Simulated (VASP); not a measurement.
# C (Diamond): direct quasiparticle gap against share of exact exchange, fitted and tested on a withheld row

System: C (Diamond), 2 C in the cell, space group Fd-3m. Cell as run: a = 2.522, b = 2.522, c = 2.522 Å, angles 60.0, 60.0, 60.0°, 2 atoms. From the study “C (Diamond): GW quasiparticle gap”.

Method: GW series: G0W0 on PBE, G0W0 on HSE with 0.08 exact exchange, G0W0 on HSE with 0.16 exact exchange, G0W0 on HSE with 0.25 exact exchange, G0W0 on HSE with 0.33 exact exchange, G0W0 on HSE with 0.42 exact exchange, G0W0 on HSE with 0.50 exact exchange; plane waves and PAW (VASP 6.6.1).

G0W0 on a 6x6x6 mesh.

The table, with one value held back:

```tsv
share of exact exchange	direct quasiparticle gap (eV)
0	7.2165
0.08	7.3716
0.16	7.5223
0.25	?
0.33	7.8351
0.42	7.9961
0.5	8.1366
```

**Question.** What direct quasiparticle gap should the row at share of exact exchange = 0.25 hold? Fit a suitable law to the other rows.

**Law.** To first order the levels move in proportion to the share of exact exchange, so the gap is fitted as a straight line in it. In symbols, E_g = c0 + c1 a, with direct quasiparticle gap in eV.

**Fit.** Least squares on 6 rows: the means are 0.248333 for a and 7.6797 for the value; the sums about the means are Sxx = 0.197283 and Sxy = 0.362788. So c1 = Sxy/Sxx = 1.83892 and c0 = 7.6797 − c1 × 0.248333 = 7.22304.

```tsv
share of exact exchange	a	computed	fit	computed − fit
0	0	7.2165	7.22304	-0.00654
0.08	0.08	7.3716	7.37015	0.00145
0.16	0.16	7.5223	7.51727	0.00503
0.33	0.33	7.8351	7.82988	0.00522
0.42	0.42	7.9961	7.99539	0.00071
0.5	0.5	8.1366	8.14250	-0.00590
```

The slope is 0.184 eV for each 0.1 of exact exchange.

**Prediction.** At share of exact exchange = 0.25, a = 0.25, so the law predicts 7.68277 eV. The computed value is 7.6902 eV, 0.00743 above the prediction (0.1 % of it). The row lies between fitted rows, so this is an interpolation. The miss is 1.6 times the rms residual of the fit, 0.00470.

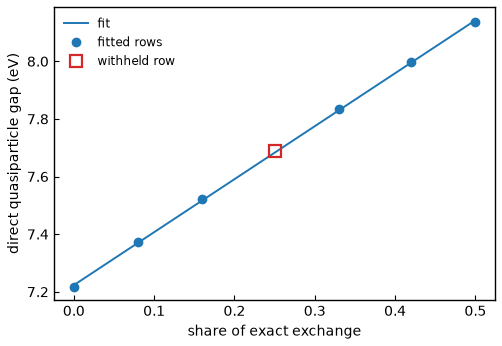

The rows, the fitted law and the withheld row.

Wall times in the study that this comes from, which may hold more runs than are used here (VASP, PBE, C, 2 atoms, k-mesh 6×6×6, cutoff 440 eV), all on 8 MPI ranks of Intel Xeon Platinum 8488C (Sapphire Rapids), shared host:

| run | bands | screening cutoff | wall time |
| --- | --- | --- | --- |
| SCF and bands | – | – | 2.4 s |
| empty bands | – | – | 1.8 s |
| G0W0 | 40 | 120 eV | 16 s |
| SCF | – | – | 1.4 s |

Each time is that of one step. Some steps read the files of earlier runs, which need not all be listed here.

[Lines on the potential files, build, host, timing and source positions are cut from VASP's logs without a mark.]

[Logs are printed without paths, hosts, clocks, repeated set-up lines and the standing remarks that a program may print on its own settings, such as how far it seeks lower states.]

[Hosts, paths, dates, database ids (printed as entryN), source tags and the programs' standing remarks are cut or masked in the printed files.]

[Pressures printed for these runs are not shown converged in the cutoff: they can be off by several GPa and have the wrong sign.]

[In band tables of VASP the shares of atoms and orbitals are scaled to a sum of 1 inside the atoms' spheres.]
